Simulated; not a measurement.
# The vacancy V_B in BP (F-43m) at charge −2

Wanted: the geometry of V_B at charge −2 in BP (F-43m), and the states that it brings. We take a cell of 54 host atoms with 1 B taken out.

Calculated with an electronic-structure code; plane-wave PAW DFT, r2SCAN; relaxation and single points of a defect supercell at fixed charge in a uniform background.

## (1) The structure

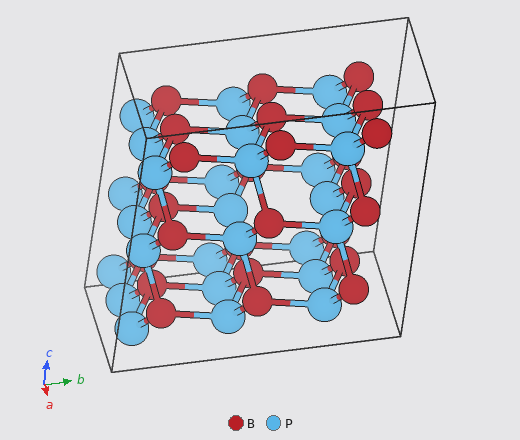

Start, viewed slightly off an axis; boron red, phosphorus blue.

The cell holds 53 atoms: 26 B and 27 P. Its edges and angles: a = 9.479 Å, b = 9.479 Å, c = 9.479 Å, α = 60.0°, β = 60.0°, γ = 60.0°. It derives from BP (space group F-43m). Nearest the centre at fractional (0.667, 0.333, 0.667): P22 at 1.93 Å, P40 at 1.93 Å, P28 at 1.93 Å, P24 at 1.93 Å, B41 at 3.16 Å, B37 at 3.16 Å, B35 at 3.16 Å, B43 at 3.16 Å. The cell carries charge −2.

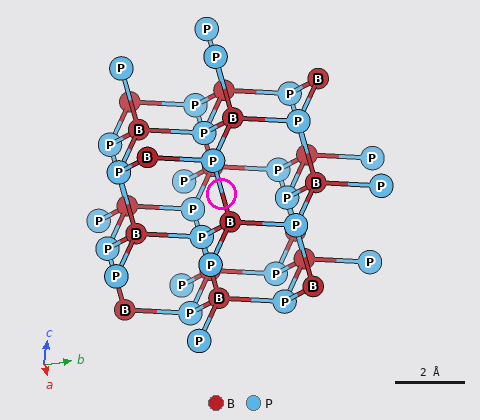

The atoms within 5 Å of the centre. A ring marks the centre wherever it is empty.

Coordinates:

```xyz
53
Lattice="0.0000 6.7025 6.7025 6.7025 0.0000 6.7025 6.7025 6.7025 0.0000" Properties=species:S:1:pos:R:3 pbc="T T T"
B     0.0000    0.0000    0.0000
P     3.3512    3.3512    3.3512
B     2.2342    2.2342    0.0000
P     5.5854    5.5854    3.3512
B     4.4683    4.4683    0.0000
P     7.8196    7.8196    3.3512
B     2.2342    0.0000    2.2342
P     5.5854    3.3512    5.5854
B     4.4683    2.2342    2.2342
P     7.8196    5.5854    5.5854
B     6.7025    4.4683    2.2342
P    10.0537    7.8196    5.5854
B     4.4683    0.0000    4.4683
P     7.8196    3.3512    7.8196
B     6.7025    2.2342    4.4683
P    10.0537    5.5854    7.8196
B     8.9367    4.4683    4.4683
P    12.2879    7.8196    7.8196
B     0.0000    2.2342    2.2342
P     3.3512    5.5854    5.5854
B     2.2342    4.4683    2.2342
P     5.5854    7.8196    5.5854
B     4.4683    6.7025    2.2342
P     7.8196   10.0537    5.5854
B     2.2342    2.2342    4.4683
P     5.5854    5.5854    7.8196
B     4.4683    4.4683    4.4683
P     7.8196    7.8196    7.8196
B     6.7025    6.7025    4.4683
P    10.0537   10.0537    7.8196
B     4.4683    2.2342    6.7025
P     7.8196    5.5854   10.0537
B     6.7025    4.4683    6.7025
P    10.0537    7.8196   10.0537
B     8.9367    6.7025    6.7025
P    12.2879   10.0537   10.0537
B     0.0000    4.4683    4.4683
P     3.3512    7.8196    7.8196
B     2.2342    6.7025    4.4683
P     5.5854   10.0537    7.8196
B     4.4683    8.9367    4.4683
P     7.8196   12.2879    7.8196
B     2.2342    4.4683    6.7025
P     5.5854    7.8196   10.0537
B     4.4683    6.7025    6.7025
P     7.8196   10.0537   10.0537
P    10.0537   12.2879   10.0537
B     4.4683    4.4683    8.9367
P     7.8196    7.8196   12.2879
B     6.7025    6.7025    8.9367
P    10.0537   10.0537   12.2879
B     8.9367    8.9367    8.9367
P    12.2879   12.2879   12.2879
```

Screening for the image-charge correction: ε∞ = 9.31, ε0 = 9.42, computed on the host (DFPT, PBEsol, on the r2SCAN cell), and a cell off the functional's own equilibrium shifts the ionic part.

The relaxed host is scaled by −1.5 % along all axes; the dielectric constants are those of the unstrained host.

The cell's shortest repeat is 9.5 Å.

The total moment is held at 1 μB.

## (2) Relaxation, r2SCAN

Each atom starts 0.05 Å or so off its site in a random direction: a symmetric start keeps its symmetry, and would miss off-centre moves and Jahn–Teller distortions. Forces are taken on a 2×2×2 shifted mesh. The cell holds 2 electrons more than the neutral one, with a uniform background that keeps it neutral on the whole. The electron count is odd, so at least one spin is unpaired; this run locks the moment at 1 μB.

Contents of qm2_M1.relax/input.yaml:

```yaml
crystal:
  lattice:
    - [0.0, 2.23416263, 2.23416263]
    - [2.23416263, 0.0, 2.23416263]
    - [2.23416263, 2.23416263, 0.0]
  atoms:
    - { symbol: B, position: [0.0, 0.0, 0.0] }
    - { symbol: P, position: [0.75, 0.75, 0.75] }
  supercell: [3, 3, 3]
  defects: [{ vacancy: 46 }]
total_charge: -2
basis:
  ecutwfc: 500
  xc_grid: 2
hamiltonian:
  xc: r2scan
  pseudopotentials: { kind: paw, paw: { folder: soft_1 } }
kpoints:
  mp_grid: { grid: [2, 2, 2], shift: [0.5, 0.5, 0.5] }
magnetization:
  spin_polarized: true
  initial_magnetization: 1
  spin_locking: { lock_magnetization: hard }
scf:
  occupations: { method: fixed }
  max_iter: 80
output:
  forces: true
  charged_corrections: { epsilon: 9.31, static_epsilon: 9.42 }
relax:
  f_tol: 0.02
  max_steps: 80
  random_displacement: { amplitude: 0.05, seed: 8797 }
checkpoint:
  write: "../qm2_M1.relax.run"
  compress: false
  write_wavefunctions: true
  write_every: 100000
```

Run with:

```
$ dft run input.yaml --threads 8 --pin off --max-ram 15073MiB --backend cpu --events-out ev --progress --plain --runs-dir out
```

Numbers of over 12 decimals in the logs are rounded to 6 here.

Output:

```text
[... repeated set-up lines and file paths are left out, and long positions are rounded to six places ...]
Warning: This run holds its total moment fixed (magnetization.spin_locking.lock_magnetization: hard) and mixes its density by anderson or broyden (scf.mixing.algorithm, typed or taken by auto). [...]
Engine: dft, x86_64-unknown-linux-gnu
Pseudopotentials: kind: paw
Pseudopotential: B, paw, valence charge 3, recommended cutoff 500 eV (meta_gga), soft_1/B.paw
Pseudopotential: P, paw, valence charge 5, recommended cutoff 500 eV (meta_gga), soft_1/P.paw
Functional definition: r2SCAN
  parameter k0 = 0.174
  parameter k1 = 0.065
  parameter a1 = 4.9479
  exchange = r2scan_x(k0 = k0, k1 = k1, a1 = a1)
  correlation = r2scan_c
Crystal: 53 atoms, lattice volume = 602.196 Å³
Basis set: ecut = 500 eV, 15353 PW (Γ), exchange–correlation on 144×144×144 points (8 copies of the dense FFT grid, shifted against one another)
Bands: 161, of which v1, the nominal top of the filled ones, is band 108 counted from 1 (107 counted from 0)
Symmetry: 1 space group operations
k-points: 4 of 8 (time reversal used)
Non-local potential: B, projectors of the file, l = 0: 2, l = 1: 2, l = 2: 1
Non-local potential: P, projectors of the file, l = 0: 2, l = 1: 2, l = 2: 1
PAW form: soft (Blöchl's): semilocal exchange-correlation on the pseudo side does not see the compensation charge
PAW frozen core: B, regenerated for the run's functional (the file was generated under x = pbe(κ = 0.804, μ = 0.219515), c = pbe(β = 0.066725))
PAW frozen core: P, regenerated for the run's functional (the file was generated under x = pbe(κ = 0.804, μ = 0.219515), c = pbe(β = 0.066725))
PAW one-centre angular grid: B, 302 points (default); XC on 223 of its mesh's 2233 points in the sphere
PAW one-centre angular grid: P, 302 points (default); XC on 160 Gauss nodes
Initial density: superposition of atomic densities (chi_scale 0.1, normalization cell)
Starting moments: Σ|m| = 1 μB on 53 of 53 sites
Initial wavefunctions: pseudopotential atomic-orbital guess
Functional: x = r2scan, c = r2scan; τ floored in thin density (d = 2e-4 eV/Å³)
SCF iter   1: F=—  HF=-24577.691223 eV  |F-HF|=—  |Δ(HF+E_count)|=         —  Δρ=4.47e-2 (↑4.47e-2 ↓4.47e-2)  dr2=5.22e1  dr2_τ=1.61e0  dr2_m=3.81e-2  M=1.000 μB ∫|m|=1.003 μB  β_m=1.20  ethr=3.10e-3  ⟨swp⟩=6.0  Hψ=4624  notcnv=0  defer=388
preconditioner: auto → Resta (q_TF=auto, 2.298 Å⁻¹)  ε∞=4.5  [insulator: Δε(μ)=0.031 eV  Ē_g=11.899 eV  n_scr=136 (ndim 8)  ℏωp=22.2 eV  f_vac=0.000  ε∞_Penn≈4.5]
spin=Collinear: Resta preconditioning applied to the charge; magnetization (m = ρ↑ − ρ↓) channel mixes plain (no charge-response kernel on spin).
SCF iter   2: F=—  HF=-24570.990865 eV  |F-HF|=—  |Δ(HF+E_count)|=    6.70e0  Δρ=3.08e-2 (↑3.08e-2 ↓3.08e-2)  dr2=2.35e1  dr2_τ=5.10e-2  dr2_m=8.65e-4  M=1.000 μB ∫|m|=1.077 μB  β_m=1.20  ethr=3.10e-3  ⟨swp⟩=2.0  Hψ=2219  notcnv=0  defer=397  κ⁻¹=1.0e0(r=1)
SCF iter   3: F=—  HF=-24567.194985 eV  |F-HF|=—  |Δ(HF+E_count)|=    3.80e0  Δρ=1.07e-2 (↑1.06e-2 ↓1.07e-2)  dr2=2.49e0  dr2_τ=1.06e-2  dr2_m=9.05e-4  M=1.000 μB ∫|m|=1.147 μB  β_m=1.20  ethr=3.10e-3  ⟨swp⟩=2.4  Hψ=1831  notcnv=0  defer=402  κ⁻¹=6.6e-2(r=2)
SCF iter   4: F=—  HF=-24567.098799 eV  |F-HF|=—  |Δ(HF+E_count)|=   9.62e-2  Δρ=5.28e-3 (↑5.27e-3 ↓5.28e-3)  dr2=6.77e-1  dr2_τ=2.17e-3  dr2_m=1.25e-4  M=1.000 μB ∫|m|=1.128 μB  β_m=1.20  ethr=1.16e-3  ⟨swp⟩=3.0  Hψ=1587  notcnv=0  defer=405  κ⁻¹=5.9e-3(r=3)
SCF iter   5: F=—  HF=-24567.069988 eV  |F-HF|=—  |Δ(HF+E_count)|=   2.88e-2  Δρ=9.69e-4 (↑9.45e-4 ↓9.69e-4)  dr2=1.31e-2  dr2_τ=4.27e-4  dr2_m=3.06e-4  M=1.000 μB ∫|m|=1.100 μB  β_m=1.20  ethr=3.15e-4  ⟨swp⟩=3.0  Hψ=1801  notcnv=0  defer=407  κ⁻¹=1.3e-4(r=4)
SCF iter   6: F=—  HF=-24567.074745 eV  |F-HF|=—  |Δ(HF+E_count)|=   4.76e-3  Δρ=6.80e-4 (↑6.80e-4 ↓6.73e-4)  dr2=5.28e-3  dr2_τ=1.73e-4  dr2_m=2.01e-5  M=1.000 μB ∫|m|=1.116 μB  β_m=1.20  ethr=6.11e-6  ⟨swp⟩=3.0  Hψ=1765  notcnv=0  defer=412  κ⁻¹=8.5e-5(r=5)
SCF iter   7: F=—  HF=-24567.077243 eV  |F-HF|=—  |Δ(HF+E_count)|=   2.50e-3  Δρ=3.19e-4 (↑2.97e-4 ↓3.19e-4)  dr2=1.44e-3  dr2_τ=2.72e-5  dr2_m=3.55e-5  M=1.000 μB ∫|m|=1.118 μB  β_m=1.20  ethr=2.45e-6  ⟨swp⟩=3.0  Hψ=2082  notcnv=0  defer=412  κ⁻¹=1.8e-5(r=6)
SCF iter   8: F=—  HF=-24567.077756 eV  |F-HF|=—  |Δ(HF+E_count)|=   5.13e-4  Δρ=2.15e-4 (↑1.87e-4 ↓2.15e-4)  dr2=8.69e-4  dr2_τ=8.31e-6  dr2_m=7.70e-6  M=1.000 μB ∫|m|=1.114 μB  β_m=1.20  ethr=6.72e-7  ⟨swp⟩=2.2  Hψ=1616  notcnv=0  defer=412  κ⁻¹=4.8e-6(r=7)
SCF iter   9: F=—  HF=-24567.077894 eV  |F-HF|=—  |Δ(HF+E_count)|=   1.37e-4  Δρ=8.72e-5 (↑8.72e-5 ↓7.66e-5)  dr2=7.63e-5  dr2_τ=1.55e-6  dr2_m=9.00e-6  M=1.000 μB ∫|m|=1.114 μB  β_m=1.20  ethr=4.04e-7  ⟨swp⟩=2.5  Hψ=1640  notcnv=0  defer=412  κ⁻¹=2.3e-6(r=8)
SCF iter  10: F=—  HF=-24567.077988 eV  |F-HF|=—  |Δ(HF+E_count)|=   9.46e-5  Δρ=7.83e-5 (↑2.79e-5 ↓7.83e-5)  dr2=1.02e-4  dr2_τ=6.82e-7  dr2_m=1.02e-5  M=1.000 μB ∫|m|=1.115 μB  β_m=1.20  ethr=3.55e-8  ⟨swp⟩=3.0  Hψ=1664  notcnv=0  defer=412  κ⁻¹=7.3e-7(r=8)
SCF iter  11: F=—  HF=-24567.078000 eV  |F-HF|=—  |Δ(HF+E_count)|=   1.11e-5  Δρ=4.79e-5 (↑1.87e-5 ↓4.79e-5)  dr2=4.00e-5  dr2_τ=2.98e-7  dr2_m=3.32e-6  M=1.000 μB ∫|m|=1.114 μB  β_m=1.20  ethr=3.55e-8  ⟨swp⟩=2.6  Hψ=1631  notcnv=0  defer=412  κ⁻¹=1.7e-6(r=8)
SCF iter  12: F=—  HF=-24567.078002 eV  |F-HF|=—  |Δ(HF+E_count)|=   2.62e-6  Δρ=1.16e-5 (↑8.96e-6 ↓1.16e-5)  dr2=2.83e-6  dr2_τ=7.62e-8  dr2_m=1.10e-7  M=1.000 μB ∫|m|=1.114 μB  β_m=1.20  ethr=4.65e-9  ⟨swp⟩=3.4  Hψ=4366  notcnv=0  κ⁻¹=1.5e-6(r=8)
SCF iter  13: F=—  HF=-24567.078001 eV  |F-HF|=—  |Δ(HF+E_count)|=   8.75e-7  Δρ=9.25e-6 (↑6.19e-6 ↓9.25e-6)  dr2=1.69e-6  dr2_τ=3.77e-8  dr2_m=1.14e-7  M=1.000 μB ∫|m|=1.114 μB  β_m=1.20  ethr=1.32e-9  ⟨swp⟩=4.5  Hψ=3011  notcnv=0  κ⁻¹=6.6e-5(r=8)
SCF iter  14: F=-24567.078001 eV  HF=-24567.078001 eV  |F-HF|=7.00e-8  |Δ(HF+E_count)|=   2.39e-7  Δρ=3.19e-6 (↑2.55e-6 ↓3.19e-6)  dr2=1.55e-7  dr2_τ=6.92e-9  dr2_m=1.55e-8  M=1.000 μB ∫|m|=1.114 μB  ethr=7.86e-10  ⟨swp⟩=4.5  Hψ=2991  notcnv=0
SCF 1 converged in 14 iterations: F = -24567.078001 eV  dr2 = 1.55e-7
  greatest PAW one-centre occupation: 0.788 electrons in one spin orbital (limit 2), on the P atom at site 23 (counted from 0), in its partial waves of l = 0
relax step   1: F+E_penalty+E_count = -24567.07800097 eV  Δ(F+E_penalty+E_count) = +0.000e0 eV  max|allowed force component| = 1.669e0 eV/Å  Δτ_max = 0.0000 Å  (14 SCF iters, dr2 threshold 1.00e-5 eV, accepted)
[... the SCF cycles and remarks between the steps are left out from here to the last step ...]
[...]
SCF iter   5: F=—  HF=-24568.665677 eV  |F-HF|=—  |Δ(HF+E_count)|=   1.74e-4  Δρ=2.63e-5 (↑1.98e-5 ↓2.63e-5)  dr2=1.49e-5  dr2_τ=6.38e-8  dr2_m=7.74e-7  M=1.000 μB ∫|m|=1.091 μB  β_m=1.20  ethr=9.49e-9  ⟨swp⟩=2.9  Hψ=1649  notcnv=0  defer=398  κ⁻¹=2.3e-3(r=4)
SCF iter   6: F=—  HF=-24568.665678 eV  |F-HF|=—  |Δ(HF+E_count)|=   8.99e-7  Δρ=9.17e-6 (↑7.47e-6 ↓9.17e-6)  dr2=1.43e-6  dr2_τ=6.89e-9  dr2_m=9.47e-8  M=1.000 μB ∫|m|=1.091 μB  β_m=1.20  ethr=6.91e-9  ⟨swp⟩=3.0  Hψ=1768  notcnv=0  defer=398  κ⁻¹=2.5e-4(r=5)
SCF iter   7: F=—  HF=-24568.665678 eV  |F-HF|=—  |Δ(HF+E_count)|=   4.90e-7  Δρ=5.63e-6 (↑3.23e-6 ↓5.63e-6)  dr2=4.83e-7  dr2_τ=3.63e-9  dr2_m=4.26e-8  M=1.000 μB ∫|m|=1.091 μB  β_m=1.20  ethr=6.65e-10  ⟨swp⟩=2.4  Hψ=1625  notcnv=0  defer=398  κ⁻¹=2.0e-4(r=6)
SCF iter   8: F=—  HF=-24568.665679 eV  |F-HF|=—  |Δ(HF+E_count)|=   1.95e-7  Δρ=2.18e-6 (↑1.57e-6 ↓2.18e-6)  dr2=6.64e-8  dr2_τ=4.21e-10  dr2_m=5.70e-9  M=1.000 μB ∫|m|=1.091 μB  β_m=1.20  ethr=4.65e-11  ⟨swp⟩=3.2  Hψ=4248  notcnv=0  κ⁻¹=1.1e-4(r=7)
SCF iter   9: F=—  HF=-24568.665679 eV  |F-HF|=—  |Δ(HF+E_count)|=   6.61e-8  Δρ=1.00e-6 (↑9.29e-7 ↓1.00e-6)  dr2=1.72e-8  dr2_τ=8.06e-11  dr2_m=3.07e-10  M=1.000 μB ∫|m|=1.091 μB  β_m=1.20  ethr=3.09e-11  ⟨swp⟩=5.0  Hψ=3460  notcnv=0  κ⁻¹=1.5e-5(r=8)
SCF iter  10: F=-24568.665679 eV  HF=-24568.665679 eV  |F-HF|=2.49e-9  |Δ(HF+E_count)|=   1.28e-8  Δρ=5.75e-7 (↑5.75e-7 ↓5.67e-7)  dr2=5.52e-9  dr2_τ=3.21e-11  dr2_m=4.12e-11  M=1.000 μB ∫|m|=1.091 μB  ethr=8.02e-12  ⟨swp⟩=4.0  Hψ=2902  notcnv=0
SCF 11 converged in 10 iterations: F = -24568.665679 eV  dr2 = 5.52e-9
relax step  11: F+E_penalty+E_count = -24568.66567870 eV  Δ(F+E_penalty+E_count) = -3.910e-5 eV  max|allowed force component| = 1.047e-2 eV/Å  Δτ_max = 0.0046 Å  (10 SCF iters, accepted)
NSCF: frozen V_eff on 4 k-points
the band table was solved once a step of the walk had ended and its energy, with any forces and stress, was formed, with the checks that follow a solve (7943 applications of the Hamiltonian). They found nothing against the state; [...]
iter 1 solved again at ethr=2.56e-12 eV; its pass at ethr=3.10e-3 eV (dr2=5.51e-9 eV) is discarded
SCF iter   1: F=—  HF=-24568.665679 eV  |F-HF|=—  |Δ(HF+E_count)|=         —  Δρ=5.75e-7 (↑5.75e-7 ↓5.67e-7)  dr2=5.50e-9  dr2_τ=3.21e-11  dr2_m=4.07e-11  M=1.000 μB ∫|m|=1.091 μB  β_m=1.20  ethr=2.56e-12  ⟨swp⟩=1.0  Hψ=3600  notcnv=0
SCF iter   2: F=-24568.665679 eV  HF=-24568.665679 eV  |F-HF|=1.88e-9  |Δ(HF+E_count)|=   1.28e-9  Δρ=4.34e-7 (↑4.30e-7 ↓4.34e-7)  dr2=3.13e-9  dr2_τ=1.31e-11  dr2_m=3.45e-12  M=1.000 μB ∫|m|=1.091 μB  ethr=2.56e-12  ⟨swp⟩=2.4  Hψ=2144  notcnv=0
SCF 12 converged in 2 iterations: F = -24568.665679 eV  dr2 = 3.13e-9
NSCF: frozen V_eff on 4 k-points
the band table was solved once a step of the walk had ended and its energy, with any forces and stress, was formed, with the checks that follow a solve (4812 applications of the Hamiltonian). They found nothing against the state; [...]
SCF converged after 2 iterations
Stability not checked: this state was not tested for a lower state beside it, because the mixer in use, unlike msr1, does not test its closes by its own steps (another_mixer; see scf.mixing.algorithm and scf.lower_state_search)
Magnetization: 1.0000 μB (108.0000 up, 107.0000 down)
Absolute magnetization: 1.0934 μB (∫|ρ↑−ρ↓|, with the PAW one-centre terms)
Spin contamination: 0.0057 ħ² per cell (⟨S²⟩ above its minimum at these occupations)
Per-site moments (μB) at R_I (Å): [(5.868528031232775e-5, 0.799531), (0.012962, 0.796989), (0.000404532, 0.799445), [... 50 left out ...]
Free energy (F): -24568.665679 eV
Harris-Foulkes:  -24568.665679 eV  (|F-HF|=1.88e-9)
Internal energy: -24568.665679 eV  (E = F + TS)
E sigma→0 (E₀):  -24568.665679 eV
Fermi energy:    10.746291 (↑ 10.437517, ↓ 10.746291) eV
--- Per-component energies (eV) ---
  E_band       = 591.806686
  E_kinetic    = 3296.711418
  E_local      = -1566.114751  (includes V_loc(G=0)·N_el)
  E_nonlocal   = 1054.334712
  E_hartree    = 453.022755
  E_xc         = -2746.991307
  E_vxc        = -2955.727705  (∫ρ·V_xc dr)
  E_paw        = -17356.954234  (= ΣΔE_a)
  E_vpaw       = -277.763925  (= ΣTr[D̂ρ^β])
  E_aug_tail   = 0.000007  (compensation charges beyond the density's cutoff)
  E_vtau       = 134.321435  (kinetic-family band-sum trace: ∫τ·v_τ [+ j·A + Jᵃ·Aᵃ] dr)
  E_ewald      = -7699.742040
  E_core_change = -2.932238  (= ΣΔE_core)
  E_smearing   = -0.000000  (= −TS)
  E_closure    = 0.000000  (closes the sum)
  E_deformation_potential = -33.549000  (in the stress; not in F)
  Σ components = -24568.665679   (vs F -24568.665679, Δ=0.00e0)
--- Forces (eV/Å), atoms counted from 1 ---
  atom   1  B      0.00050686    -0.00033880     0.00007489
  atom   2  P     -0.00435520     0.00728421    -0.00048946
  [... 2 atoms left out ...]
  atom   5  B      0.00159895    -0.00173963    -0.00136914
  [... 5 atoms left out ...]
  atom  11  B      0.00059933    -0.00022721    -0.00103314
  [... 10 atoms left out ...]
  atom  22  P      0.00096112     0.00069076    -0.00143844
  [... 1 atom left out ...]
  atom  24  P     -0.00808165     0.01051324    -0.00443423
  atom  25  B     -0.00068513     0.00071379     0.00023297
  [... 2 atoms left out ...]
  atom  28  P     -0.00674933    -0.00043450     0.00663343
  [... 6 atoms left out ...]
  atom  35  B      0.00093932    -0.00146680    -0.00226751
  [... 4 atoms left out ...]
  atom  40  P      0.00677123     0.00333536    -0.00250667
  [... 2 atoms left out ...]
  atom  43  B     -0.00173703    -0.00076084     0.00174357
  [... 8 atoms left out ...]
  atom  52  B      0.00046026    -0.00059794     0.00040430
  [... 1 atom left out ...]
  max |Σ_I F_I| component: 2.45e-3 eV/Å
--- Charged-cell corrections in eV (Makov–Payne, q = -2.000 e, ε = 9.420) ---
  F (periodic)     = -24568.665679  (uncorrected; the corrections below are reported, never added to it)
  E_corr1          = +1.045662  (monopole, q²α_M/2εL)
  F Makov-Payne    = -24567.620017  (F + E_corr1; no measured alignment; for a localised charge, not one spread in a band: unchecked)
  no potential alignment in this run, which stands beside a crystal: run the host's input off dft write-host-input, and read the two finished runs by dft place-levels (neither reads a slab, a wire or a sheet, whose cell leaves a vacuum)
--- Band table (eV; the first three rows and the last of 8) ---
  k-point 0 ↑: bands = ["-6.8903", "-5.8225", "-5.1714", "-5.1701", [... 153 left out ...] "16.0443", "16.0919", "16.2901", "16.2965"]
  k-point 1 ↑: bands = ["-6.5510", "-6.1591", "-5.8304", "-5.4890", [... 153 left out ...] "16.1243", "16.1883", "16.2968", "16.3779"]
  [... further k-points left out ...]
--- Relaxed structure (11 steps of the walk, 8 accepted, 0 SCFs on fresh bases) ---
  F+E_penalty+E_count = -24568.66567870 eV   max|allowed force component| = 1.047e-2 eV/Å
  atoms:
    - { symbol: B, position: [-0.001028, 0.000851, -0.000332] }
    - { symbol: P, position: [0.248961, 0.250894, 0.249159] }
    [... 2 atoms left out ...]
    - { symbol: B, position: [-0.000723, 0.002838, 0.665120] }
    [... 5 atoms left out ...]
    - { symbol: B, position: [-0.000294, 0.331605, 0.664743] }
    [... 10 atoms left out ...]
    - { symbol: P, position: [0.588029, 0.253851, 0.586961] }
    [... 1 atom left out ...]
    - { symbol: P, position: [0.585702, 0.257879, 0.905056] }
    - { symbol: B, position: [0.335566, 0.333332, -0.001137] }
    [... 2 atoms left out ...]
    - { symbol: P, position: [0.585731, 0.571931, 0.590990] }
    [... 6 atoms left out ...]
    - { symbol: B, position: [0.335590, 0.665672, 0.666496] }
    [... 4 atoms left out ...]
    - { symbol: P, position: [0.906223, 0.253446, 0.586493] }
    [... 2 atoms left out ...]
    - { symbol: B, position: [0.664324, 0.332829, 0.000446] }
    [... 8 atoms left out ...]
    - { symbol: B, position: [0.664339, 0.667271, 0.665995] }
    [... 1 atom left out ...]
```

Run time: 5.4 min. Hardware: 8 threads of Intel Xeon Platinum 8375C at 2.90GHz (Ice Lake), shared host; peak memory 5.2 GiB; 36 min of CPU time.

(Part 1 of 2 ends here.)

[Logs are printed without paths, hosts, clocks, repeated set-up lines and the standing remarks that a program may print on its own settings, such as how far it seeks lower states.]

[Hosts, paths, dates, database ids (printed as entryN), source tags and the programs' standing remarks are cut or masked in the printed files.]

[A defect's name tells the site on which it was built; relaxed atoms can leave that site.]

[For some hosts the program warned that the k-mesh of the response run may be too coarse for force constants and the static dielectric constant; such warnings are not shown here.]
